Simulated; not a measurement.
# ε₂ of SiC by PBEsol, r²SCAN and PBE

Moissanite 3C (SiC) in the cubic space group F4̄3m, with a = 4.358 Å. The same cell was run with PBEsol, r²SCAN and PBE on 14 × 14 × 14 k-points with the bands interpolated in between, from independent transitions between the bands. The plot shows ε₂.

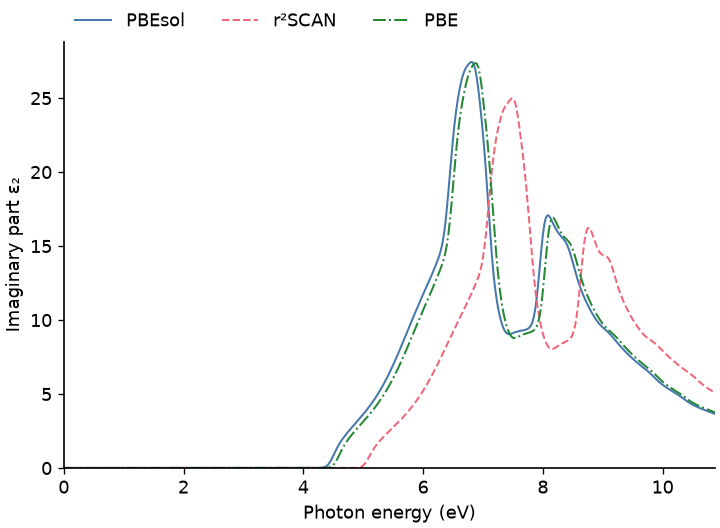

| functional | smallest vertical gap (eV) | ε∞ | one peak of ε₂ (eV) |
| --- | --- | --- | --- |
| PBEsol | 4.46 | 7.35 | 6.8 |
| r²SCAN | 5.05 | 6.54 | 7.5 |
| PBE | 4.55 | 7.19 | 6.9 |

r²SCAN opens the widest vertical gap, 5.05 eV, 0.59 eV more than PBEsol, and has the lowest ε∞. Moved up by 0.65 eV, the curve of PBEsol stays within 10 % of the tallest peak from that of r²SCAN. The attraction between electron and hole is left out; it would move strength to lower energies. Local fields are left out. With PBEsol the smallest gap of all, 1.24 eV, is indirect; the weak absorption that sets in there needs phonons and is missing here. All of these functionals as a rule give too small a gap.

Unless a measurement is named, the values are calculated.

What the underlying runs cost (SCF, optical response and bands, SiC, 2 atoms, k-mesh 9×9×9, dense mesh 14×14×14), all on 4 threads of Arm Neoverse V2, shared host:

| level | cutoff | wall time |
| --- | --- | --- |
| PBEsol | 420 eV | 2.6 s |
| r2SCAN | 500 eV | 4.5 s |
| PBE | 420 eV | 2.7 s |
